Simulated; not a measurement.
The system is NiPt, space group P4/mmm.

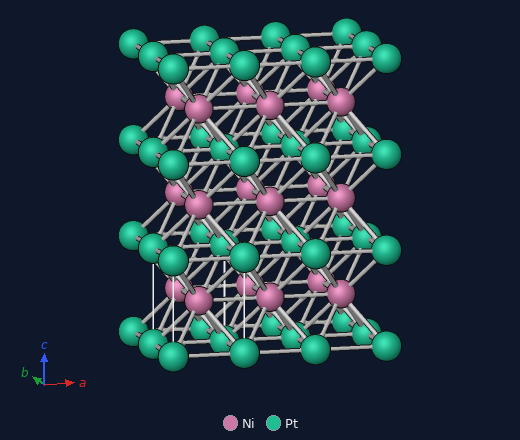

The structure (nickel pink, platinum teal). 3×2×3 cells are drawn. Some periodic images of atoms are drawn too.

```xyz
2
Lattice="2.7099 0.0000 0.0000 0.0000 2.7099 0.0000 0.0000 0.0000 3.5783" Properties=species:S:1:pos:R:3 pbc="T T T"
Ni    1.3550    1.3550    1.7892
Pt    0.0000    0.0000    0.0000
```

Level of theory: LDA; plane-wave spin-polarised DFT, collinear, default PAW files, exchange couplings from one run's states. Settings: cutoff 420 eV, 14×14×10 k-mesh, Fermi-Dirac occupations, smearing width 0.1 eV, search for lower states off, 18×18×14 mesh for the sums, bands up to c36, starting moments 0.4 0 μB. The run is spin-polarised. Functional: LDA. Couplings at constrained moments. The cell is a computed entry of a database, at its computed volume; whether it is the phase that this substance takes at low temperature was not checked, so the results belong to this structure alone. The program's own search for lower states was off in the run that this rests on.

Adiabatic magnons with no anisotropy gap and no damping.

Q: Give the magnon branches at this level of theory.

Without anisotropy a common turn of all spins costs nothing, so the lowest branch starts at zero at Γ. The highest branch reaches 126 meV on this path, between M and Γ. No branch goes negative on this path.

The magnon branches at the labelled points (meV):

| point | branch 1 |
| --- | --- |
| Γ | 0.0 |
| X | 99.6 |
| M | 114.5 |
| Γ | 0.0 |
| Z | 81.2 |
| R | 85.4 |
| A | 89.6 |

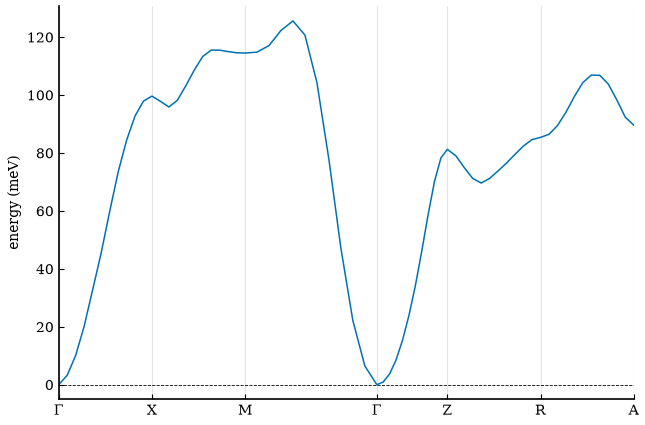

Magnon branches along the path.

The run (SCF, exchange couplings and bands, from a saved state, LDA, spin-polarised, NiPt, 2 atoms, k-mesh 14×14×10, cutoff 420 eV) took 56 min on 2 threads of Arm Neoverse N1, shared host. The earlier runs whose files it reads are not counted.

[Logs and program files are shortened in this print: banners, set-up blocks, solver, clock and traceback lines can be left out without a mark of their own.]

[Logs are printed without paths, hosts, clocks, repeated set-up lines and the standing remarks that a program may print on its own settings, such as how far it seeks lower states.]

[Hosts, paths, dates, database ids (printed as entryN), source tags and the programs' standing remarks are cut or masked in the printed files.]

[Where a cell is said to come from a database of computed structures, the database is the Materials Project.]
